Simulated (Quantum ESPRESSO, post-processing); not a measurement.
# Rh(111) under a row of overlayers, part 9 of 9

Wanted: work-function changes of Rh(111) along a row of adsorbates.

Quantum ESPRESSO 7.5; plane-wave DFT, PBE, GBRV ultrasoft pseudopotentials.

So far. Step 11 (Projections on atomic orbitals, N overlayer): The atomic orbitals miss 0.1 % of the occupied states; for empty states the projections can miss much more. Step 12 (Relaxation with pw.x, O overlayer): The relaxation lowers the energy by 49 meV an atom. On the free atoms the largest force ends at 0.007 eV/Å.

### 13. Self-consistent run, O overlayer

O.esm.in

```
&control
  prefix = 'O.esm'
  outdir = './out'
  pseudo_dir = './pseudo'
  calculation = 'scf'
  tprnfor = .true.
/
&system
  ibrav = 0
  nat = 6
  ntyp = 2
  ecutwfc = 40
  ecutrho = 200
  occupations = 'smearing'
  smearing = 'mv'
  degauss = 0.02
  assume_isolated = 'esm'
  esm_bc = 'bc1'
/
&electrons
  conv_thr = 1e-07
  mixing_beta = 0.4
  electron_maxstep = 120
  mixing_mode = 'local-TF'
/
ATOMIC_SPECIES
  Rh  102.9055  rh_pbe_v1.4.uspp.F.UPF
  O   15.9990  o_pbe_v1.2.uspp.F.UPF
CELL_PARAMETERS angstrom
  2.68700576850888 0.00000000000000 0.00000000000000
  1.34350288425444 2.32701525564402 0.00000000000000
  0.00000000000000 0.00000000000000 27.77572409168231
ATOMIC_POSITIONS crystal
  Rh  0.666666666700 0.666666666700 -0.182021161900
  Rh  0.000000000000 0.000000000000 -0.103033805300
  Rh  0.333333333300 0.333333333300 -0.024046448700
  Rh  0.666666666700 0.666666666700 0.055766536400
  Rh  0.000000000000 0.000000000000 0.139390042700
  O   0.333333333300 0.333333333300 0.182021161900
K_POINTS automatic
  12 12 1 0 0 0
```

Command:

```sh
$ OMP_NUM_THREADS=1 mpirun -n 4 pw.x -nk 4 -in O.esm.in > O.esm.out
```

The log of the run:

```text
[banner, memory and clock lines left out]
Program PWSCF v.7.5 starts
[citation notice left out]

[...]
Message from routine setup:
[...]
bravais-lattice index     =            0
     lattice parameter (alat)  =       5.0777  a.u.
     unit-cell volume          =    1172.0060 (a.u.)^3
     number of atoms/cell      =            6
     number of atomic types    =            2
     number of electrons       =        81.00
     number of Kohn-Sham states=           49
     kinetic-energy cutoff     =      40.0000  Ry
     charge density cutoff     =     200.0000  Ry
     scf convergence threshold =      1.0E-07
     mixing beta               =       0.4000
     number of iterations used =            8  local-TF  mixing
     Exchange-correlation= SLA  PW   PBE  PBE
                           (   1   4   3   4   0   0   0)

     Effective Screening Medium Method
     Boundary Conditions: Vacuum-Slab-Vacuum
     total charge in unit cell        =   0.0000
     grid points for fit at edges     =        4

[...]
PseudoPot. # 1 for Rh read from file:
     ./pseudo/rh_pbe_v1.4.uspp.F.UPF
     Pseudo is Ultrasoft + core correction, Zval = 15.0
     Generated by new atomic code, or converted to UPF format
     Using radial grid of  969 points,  7 beta functions with:
                l(1) =   0
                l(2) =   0
                l(3) =   1
                l(4) =   1
                l(5) =   2
                l(6) =   2
                l(7) =   2
     Q(r) pseudized with  8 coefficients,  rinner =    1.200   1.200   1.200
                                                       1.200   1.200

     PseudoPot. # 2 for O  read from file:
     ./pseudo/o_pbe_v1.2.uspp.F.UPF
     Pseudo is Ultrasoft + core correction, Zval =  6.0
     Generated by new atomic code, or converted to UPF format
     Using radial grid of  737 points,  5 beta functions with:
                l(1) =   0
                l(2) =   0
                l(3) =   1
                l(4) =   1
                l(5) =   2
     Q(r) pseudized with  8 coefficients,  rinner =    0.900   0.900   0.900
                                                       0.900   0.900

     atomic species   valence    mass     pseudopotential
     Rh               15.00   102.90550     Rh( 1.00)
     O                 6.00    15.99900     O ( 1.00)

      6 Sym. Ops. (no inversion) found

[...]
number of k points=    19  Marzari-Vanderbilt smearing, width (Ry)=  0.0200
[...]
Dense  grid:    56109 G-vectors     FFT dimensions: (  24,  24, 240)

     Smooth grid:    39961 G-vectors     FFT dimensions: (  24,  24, 216)

     Initial potential from superposition of free atoms

     starting charge      78.4995, renormalised to      81.0000

     negative rho (up, down):  3.003E-01 0.000E+00
     Starting wfcs are   64 randomized atomic wfcs

     per-process dynamical memory:    72.5 Mb

     Self-consistent Calculation

     iteration #  1     ecut=    40.00 Ry     beta= 0.40
     Davidson diagonalization with overlap
     c_bands:  2 eigenvalues not converged
     c_bands:  2 eigenvalues not converged
     c_bands:  3 eigenvalues not converged
     c_bands:  1 eigenvalues not converged
     ethr =  1.00E-02,  avg # of iterations = 17.6

     negative rho (up, down):  4.211E-01 0.000E+00

     total energy              =    -857.37473131 Ry
     estimated scf accuracy    <    1000.48732831 Ry

     iteration #  2     ecut=    40.00 Ry     beta= 0.40
[...]
c_bands:  2 eigenvalues not converged
     c_bands:  4 eigenvalues not converged
     c_bands:  1 eigenvalues not converged
[...]
negative rho (up, down):  3.832E-01 0.000E+00

[...]
total energy              =    -871.86871116 Ry
     estimated scf accuracy    <     347.94519909 Ry

     iteration #  3     ecut=    40.00 Ry     beta= 0.40
[...]
c_bands:  3 eigenvalues not converged
     c_bands:  4 eigenvalues not converged
     c_bands:  1 eigenvalues not converged
[...]
negative rho (up, down):  4.002E-01 0.000E+00

[...]
total energy              =    -891.49715487 Ry
     estimated scf accuracy    <     217.22803818 Ry

     iteration #  4     ecut=    40.00 Ry     beta= 0.40
[...]
negative rho (up, down):  4.391E-01 0.000E+00

[...]
total energy              =    -889.93220336 Ry
     estimated scf accuracy    <     191.67610691 Ry

     iteration #  5     ecut=    40.00 Ry     beta= 0.40
[...]
negative rho (up, down):  4.154E-01 0.000E+00

[...]
total energy              =    -889.70203606 Ry
     estimated scf accuracy    <      83.56629705 Ry

     iteration #  6     ecut=    40.00 Ry     beta= 0.40
[...]
negative rho (up, down):  3.832E-01 0.000E+00

[...]
total energy              =    -888.12078787 Ry
     estimated scf accuracy    <      81.80727441 Ry

[...]
iteration # 55     ecut=    40.00 Ry     beta= 0.40
[...]
negative rho (up, down):  3.085E-01 0.000E+00

[...]
total energy              =    -888.12278900 Ry
     estimated scf accuracy    <       0.00000065 Ry

     iteration # 56     ecut=    40.00 Ry     beta= 0.40
[...]
negative rho (up, down):  3.085E-01 0.000E+00

[...]
total energy              =    -888.12277334 Ry
     estimated scf accuracy    <       0.00000041 Ry

     iteration # 57     ecut=    40.00 Ry     beta= 0.40
[...]
negative rho (up, down):  3.085E-01 0.000E+00

[...]
total energy              =    -888.12276523 Ry
     estimated scf accuracy    <       0.00000011 Ry

     iteration # 58     ecut=    40.00 Ry     beta= 0.40
[...]
negative rho (up, down):  3.085E-01 0.000E+00

[...]
End of self-consistent calculation

          k = 0.0000 0.0000 0.0000 (  4977 PWs)   bands (ev):

   -53.4706 -53.0775 -53.0775 -52.8122 -52.4903 -52.2759 -52.2759 -52.2153
   -52.2153 -52.1552 -52.0070 -52.0070 -51.9260 -51.8518 -51.8518 -26.0377
   -13.5855 -13.2549 -12.3098 -11.7956 -11.6634 -11.6634 -11.4650  -9.4174
    -8.9659  -8.8076  -8.8076  -8.6776  -8.6776  -8.5853  -8.5606  -8.5606
    -8.2189  -8.2189  -7.9507  -7.9507  -7.6727  -6.9135  -6.7908  -6.7908
    -6.5848  -6.5848  -6.0053  -6.0053  -5.4258  -5.4258  -5.0779  -4.8139
    -4.8139

          k = 0.0000 0.0962 0.0000 (  4925 PWs)   bands (ev):

   -53.4633 -53.1195 -53.0871 -52.8008 -52.4926 -52.3098 -52.2864 -52.2585
   -52.2235 -52.1492 -52.0438 -52.0158 -51.9234 -51.8882 -51.8607 -25.9851
   -13.3932 -13.0391 -12.1656 -11.8118 -11.5970 -11.5822 -11.2433  -9.4740
    -9.1069  -8.9842  -8.8788  -8.6578  -8.6362  -8.5517  -8.5406  -8.4357
    -8.3258  -8.0681  -7.9813  -7.9190  -7.8014  -7.3841  -6.9306  -6.9205
    -6.5372  -6.5031  -6.2602  -5.9860  -5.4077  -5.3778  -4.7526  -4.7374
    -3.8502

[...]
the Fermi energy is    -5.7958 ev

!    total energy              =    -888.12277919 Ry
     estimated scf accuracy    <       0.00000007 Ry
     smearing contrib. (-TS)   =       0.00129051 Ry
     internal energy E=F+TS    =    -888.12406970 Ry

     The total energy is F=E-TS. E is the sum of the following terms:
     one-electron contribution =   27245.80590386 Ry
     hartree contribution      =  -13628.62279105 Ry
     xc contribution           =    -156.93269467 Ry
     ewald contribution        =  -14348.37448785 Ry

     convergence has been achieved in  58 iterations

     negative rho (up, down):  3.085E-01 0.000E+00

     Forces acting on atoms (cartesian axes, Ry/au):

     atom    1 type  1   force =     0.00000000    0.00000000    0.00458137
     atom    2 type  1   force =     0.00000000    0.00000000   -0.00826275
     atom    3 type  1   force =     0.00000000    0.00000000    0.00387149
     atom    4 type  1   force =     0.00000000    0.00000000   -0.00010841
     atom    5 type  1   force =     0.00000000    0.00000000    0.00012044
     atom    6 type  2   force =     0.00000000    0.00000000   -0.00009767

     Total force =     0.010212     Total SCF correction =     0.001951
     SCF correction compared to forces is large: reduce conv_thr to get better values

[...]
```

It took 3.2 min on 4 MPI ranks of Arm Neoverse V1, shared host; peak memory 0.72 GiB; 13 min of CPU time.

Read from the output:

* free energy: -12083.5260 eV
* Fermi energy: -5.796 eV
* vacuum line at the lower end of the cell, over the Fermi level: 5.171 eV
* vacuum line at the upper end of the cell, over the Fermi level: 6.421 eV

The potential energy, planar mean oscillates, so the rows of the table below give means over windows of 2.2 Å about each position, cut where the curve ends. Its maxima inside the range that stand out by 2 % of the span (Å: eV): -3.9: -0.622, -1.7: -0.825, 0.5: -0.571, 2.7: 0.168, 4.6: -10.2. Its minima: -5.1: -18.9, -2.9: -19.1, -0.7: -19.1, 1.5: -19.0, 3.9: -19.9, 5.0: -11.3.

Electrostatic potential energy of an electron; zero at the Fermi level. The potential energy, planar mean by z; means over each step:

| z (Å) | potential energy, planar mean (eV) |
| --- | --- |
| -12.79 | 5.17 |
| -10.59 | 5.17 |
| -8.39 | 5.14 |
| -6.19 | -2.19 |
| -3.99 | -9.83 |
| -1.79 | -10.0 |
| 0.41 | -9.69 |
| 2.61 | -8.89 |
| 4.81 | -9.48 |
| 7.01 | 6.27 |
| 9.21 | 6.42 |
| 11.41 | 6.42 |
| 13.61 | 6.42 |

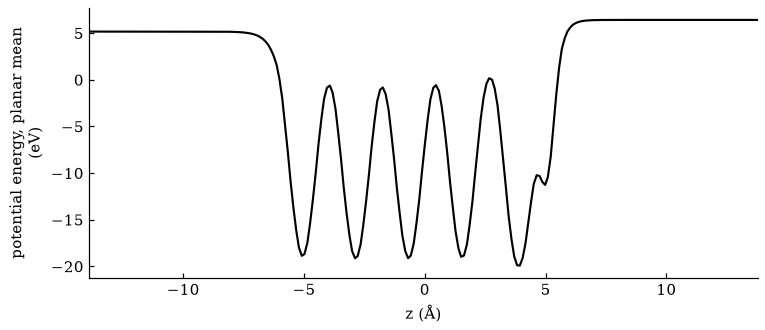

Potential energy, planar mean, plotted against z.

The covered face stands at 6.42 eV against 5.17 eV when clean.

Inside the slab this potential holds the local part of the pseudopotentials, which can be repulsive at the nuclei; only its value in the vacuum has a meaning of its own.

### 14. Projections on atomic orbitals, O overlayer

O.pdos.in

```
&projwfc
  prefix = 'O.esm'
  outdir = './out'
  filpdos = 'O.pdos'
  Emin = -13.796
  Emax = -1.796
  DeltaE = 0.1
  ngauss = 0
  degauss = 0.01
/
```

Command:

```sh
$ OMP_NUM_THREADS=1 mpirun -n 4 projwfc.x -in O.pdos.in > O.pdos.out
```

The log of the run:

```text
[banner, memory and clock lines left out]
Program PROJWFC v.7.5 starts

          URL

     ./out/O.esm.save/

     IMPORTANT: XC functional enforced from input :
     Exchange-correlation= PBE
                           (   1   4   3   4   0   0   0)
     Any further DFT definition will be discarded
     Please, verify this is what you really want

     negative rho (up, down):  3.085E-01 0.000E+00

     Gaussian broadening (read from input): ngauss,degauss=   0    0.010000

     Calling projwave ....
     one sub-group per band group will be used

     linear algebra parallelized on   4 procs

  Problem Sizes
  natomwfc =           64
  nx       =           32
  nbnd     =           49
  nkstot   =           19
  npwx     =         1329
  nkb      =          128

     Atomic states used for projection
     (read from pseudopotential files):

     state #   1: atom   1 (Rh ), wfc  1 (l=1 m= 1)
     state #   2: atom   1 (Rh ), wfc  1 (l=1 m= 2)
     state #   3: atom   1 (Rh ), wfc  1 (l=1 m= 3)
     state #   4: atom   1 (Rh ), wfc  2 (l=2 m= 1)
     state #   5: atom   1 (Rh ), wfc  2 (l=2 m= 2)
     state #   6: atom   1 (Rh ), wfc  2 (l=2 m= 3)
     state #   7: atom   1 (Rh ), wfc  2 (l=2 m= 4)
     state #   8: atom   1 (Rh ), wfc  2 (l=2 m= 5)
     state #   9: atom   1 (Rh ), wfc  3 (l=0 m= 1)
     state #  10: atom   1 (Rh ), wfc  4 (l=1 m= 1)
     state #  11: atom   1 (Rh ), wfc  4 (l=1 m= 2)
     state #  12: atom   1 (Rh ), wfc  4 (l=1 m= 3)
     state #  13: atom   2 (Rh ), wfc  1 (l=1 m= 1)
     state #  14: atom   2 (Rh ), wfc  1 (l=1 m= 2)
     state #  15: atom   2 (Rh ), wfc  1 (l=1 m= 3)
     state #  16: atom   2 (Rh ), wfc  2 (l=2 m= 1)
     state #  17: atom   2 (Rh ), wfc  2 (l=2 m= 2)
     state #  18: atom   2 (Rh ), wfc  2 (l=2 m= 3)
     state #  19: atom   2 (Rh ), wfc  2 (l=2 m= 4)
     state #  20: atom   2 (Rh ), wfc  2 (l=2 m= 5)
     state #  21: atom   2 (Rh ), wfc  3 (l=0 m= 1)
     state #  22: atom   2 (Rh ), wfc  4 (l=1 m= 1)
     state #  23: atom   2 (Rh ), wfc  4 (l=1 m= 2)
     state #  24: atom   2 (Rh ), wfc  4 (l=1 m= 3)
     state #  25: atom   3 (Rh ), wfc  1 (l=1 m= 1)
     state #  26: atom   3 (Rh ), wfc  1 (l=1 m= 2)
     state #  27: atom   3 (Rh ), wfc  1 (l=1 m= 3)
     state #  28: atom   3 (Rh ), wfc  2 (l=2 m= 1)
     state #  29: atom   3 (Rh ), wfc  2 (l=2 m= 2)
     state #  30: atom   3 (Rh ), wfc  2 (l=2 m= 3)
     state #  31: atom   3 (Rh ), wfc  2 (l=2 m= 4)
     state #  32: atom   3 (Rh ), wfc  2 (l=2 m= 5)
     state #  33: atom   3 (Rh ), wfc  3 (l=0 m= 1)
     state #  34: atom   3 (Rh ), wfc  4 (l=1 m= 1)
     state #  35: atom   3 (Rh ), wfc  4 (l=1 m= 2)
     state #  36: atom   3 (Rh ), wfc  4 (l=1 m= 3)
     state #  37: atom   4 (Rh ), wfc  1 (l=1 m= 1)
     state #  38: atom   4 (Rh ), wfc  1 (l=1 m= 2)
     state #  39: atom   4 (Rh ), wfc  1 (l=1 m= 3)
     state #  40: atom   4 (Rh ), wfc  2 (l=2 m= 1)
     state #  41: atom   4 (Rh ), wfc  2 (l=2 m= 2)
     state #  42: atom   4 (Rh ), wfc  2 (l=2 m= 3)
     state #  43: atom   4 (Rh ), wfc  2 (l=2 m= 4)
     state #  44: atom   4 (Rh ), wfc  2 (l=2 m= 5)
     state #  45: atom   4 (Rh ), wfc  3 (l=0 m= 1)
     state #  46: atom   4 (Rh ), wfc  4 (l=1 m= 1)
     state #  47: atom   4 (Rh ), wfc  4 (l=1 m= 2)
     state #  48: atom   4 (Rh ), wfc  4 (l=1 m= 3)
     state #  49: atom   5 (Rh ), wfc  1 (l=1 m= 1)
     state #  50: atom   5 (Rh ), wfc  1 (l=1 m= 2)
     state #  51: atom   5 (Rh ), wfc  1 (l=1 m= 3)
     state #  52: atom   5 (Rh ), wfc  2 (l=2 m= 1)
     state #  53: atom   5 (Rh ), wfc  2 (l=2 m= 2)
     state #  54: atom   5 (Rh ), wfc  2 (l=2 m= 3)
     state #  55: atom   5 (Rh ), wfc  2 (l=2 m= 4)
     state #  56: atom   5 (Rh ), wfc  2 (l=2 m= 5)
     state #  57: atom   5 (Rh ), wfc  3 (l=0 m= 1)
     state #  58: atom   5 (Rh ), wfc  4 (l=1 m= 1)
     state #  59: atom   5 (Rh ), wfc  4 (l=1 m= 2)
     state #  60: atom   5 (Rh ), wfc  4 (l=1 m= 3)
     state #  61: atom   6 (O  ), wfc  1 (l=0 m= 1)
     state #  62: atom   6 (O  ), wfc  2 (l=1 m= 1)
     state #  63: atom   6 (O  ), wfc  2 (l=1 m= 2)
     state #  64: atom   6 (O  ), wfc  2 (l=1 m= 3)

[... projections of each state ...]
Lowdin Charges:

     Atom #   1: total charge =  14.9765, s =  0.3373,
     Atom #   1: total charge =  14.9765, p =  6.7808, pz=  2.1839, px=  2.2985, py=  2.2985,
     Atom #   1: total charge =  14.9765, d =  7.8584, dz2=  1.5515, dxz=  1.6489, dyz=  1.6489, dx2-y2=  1.5046, dxy=  1.5046,
     Atom #   2: total charge =  14.9950, s =  0.2856,
     Atom #   2: total charge =  14.9950, p =  6.9351, pz=  2.3177, px=  2.3087, py=  2.3087,
     Atom #   2: total charge =  14.9950, d =  7.7742, dz2=  1.5296, dxz=  1.5679, dyz=  1.5679, dx2-y2=  1.5544, dxy=  1.5544,
     Atom #   3: total charge =  14.9828, s =  0.2828,
     Atom #   3: total charge =  14.9828, p =  6.9167, pz=  2.3078, px=  2.3044, py=  2.3044,
     Atom #   3: total charge =  14.9828, d =  7.7834, dz2=  1.4694, dxz=  1.6022, dyz=  1.6022, dx2-y2=  1.5548, dxy=  1.5548,
     Atom #   4: total charge =  15.0364, s =  0.2895,
     Atom #   4: total charge =  15.0364, p =  6.9245, pz=  2.3175, px=  2.3035, py=  2.3035,
     Atom #   4: total charge =  15.0364, d =  7.8225, dz2=  1.4888, dxz=  1.6406, dyz=  1.6406, dx2-y2=  1.5262, dxy=  1.5262,
     Atom #   5: total charge =  14.7802, s =  0.2665,
     Atom #   5: total charge =  14.7802, p =  6.9351, pz=  2.3204, px=  2.3073, py=  2.3073,
     Atom #   5: total charge =  14.7802, d =  7.5786, dz2=  1.6881, dxz=  1.3495, dyz=  1.3495, dx2-y2=  1.5958, dxy=  1.5958,
     Atom #   6: total charge =   6.1358, s =  1.6622,
     Atom #   6: total charge =   6.1358, p =  4.4736, pz=  1.5682, px=  1.4527, py=  1.4527,
     Atom #   6: total charge =   6.1358, d =  0.0000, dz2=  0.0000, dxz=  0.0000, dyz=  0.0000, dx2-y2=  0.0000, dxy=  0.0000,
     Spilling Parameter:   0.0012

Note: The following floating-point exceptions are signalling: IEEE_DIVIDE_BY_ZERO IEEE_UNDERFLOW_FLAG
Note: The following floating-point exceptions are signalling: IEEE_DIVIDE_BY_ZERO IEEE_UNDERFLOW_FLAG
Note: The following floating-point exceptions are signalling: IEEE_DIVIDE_BY_ZERO IEEE_UNDERFLOW_FLAG
Note: The following floating-point exceptions are signalling: IEEE_DIVIDE_BY_ZERO IEEE_UNDERFLOW_FLAG
```

Wall time 1.6 s (4 MPI ranks); peak memory 0.1 GiB; 6.5 s of CPU time.

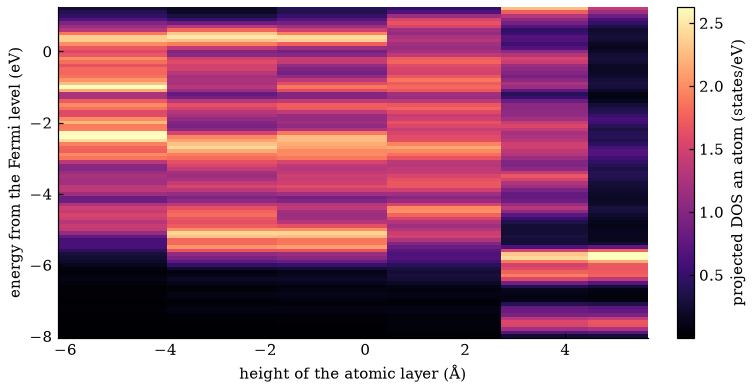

Projected DOS an atom over height of the atomic layer and energy from the Fermi level. Columns are the atomic layers from the bottom up.

The atomic orbitals miss 0.1 % of the occupied states; for empty states the projections can miss much more.

### 15. The series side by side

Against the clean face, with Pauling's electronegativity for orientation:

| overlayer | electronegativity | height over the top plane (Å) | change of work function (eV) |
| --- | --- | --- | --- |
| C | 2.55 | 1.18 | +0.71 |
| N | 3.04 | 1.21 | +2.29 |
| O | 3.44 | 1.18 | +1.25 |

All levels:

| level | covered face (eV) | bare face (eV) | CPU time (s) |
| --- | --- | --- | --- |
| clean | 5.172 | 5.167 | 394.7 |
| C | 5.884 | 5.164 | 599.9 |
| N | 7.466 | 5.183 | 838.2 |
| O | 6.421 | 5.171 | 777.8 |

### 16. A check by hand

Under N the faces differ by +2.28 eV. By the Helmholtz relation p = −Δφ A/180.95 = -0.0789 e Å a cell, or -0.38 D.

### 17. Results

```
work function of the clean face : 5.17 eV
change under C                  : +0.71 eV
change under N                  : +2.29 eV
change under O                  : +1.25 eV
```

In words: On a clean face of 5.17 eV the changes run from +0.71 eV (C) to +2.29 eV (N) (PBE, GBRV ultrasoft). Electronegativity alone doesn't order the changes: height, charge transfer and the push-back of the metal's own spill-out all enter the dipole. Of 4 overlayers planned, 3 are shown; the others were not run or did not converge. The bare face moves by 0.02 eV over the row; it should not move at all, so the changes above are uncertain by about as much. Full 1×1 monolayers on one site are model structures; at this coverage neighbours depolarise each other, and real layers may take other sites or reconstruct. The upper layers were relaxed under PBE at the tabulated lattice constant.

Comparison with the measured values:

| quantity | measured | PBE, GBRV ultrasoft, clean |
| --- | --- | --- |
| work function (clean (111) face) (eV) | 5.46 | 5.17 (-0.29 eV) |

Measured values from arxiv:1902.07811 (2019).

Verdict: The work function is off by -0.29 eV: fair agreement. The grades are ours: good and fair within 3 and 7 % for the work function. Other measurements of the same face can differ from the value quoted by 0.1 to 0.2 eV.

[Logs are printed without paths, hosts, clocks, repeated set-up lines and the standing remarks that a program may print on its own settings, such as how far it seeks lower states.]

[Hosts, paths, dates, database ids (printed as entryN), source tags and the programs' standing remarks are cut or masked in the printed files.]

[Maps of the electrostatic potential energy from the unnamed code leave out the sawtooth potential of an applied field or a dipole correction, so their vacuum need not be flat; planar profiles and work functions include it.]
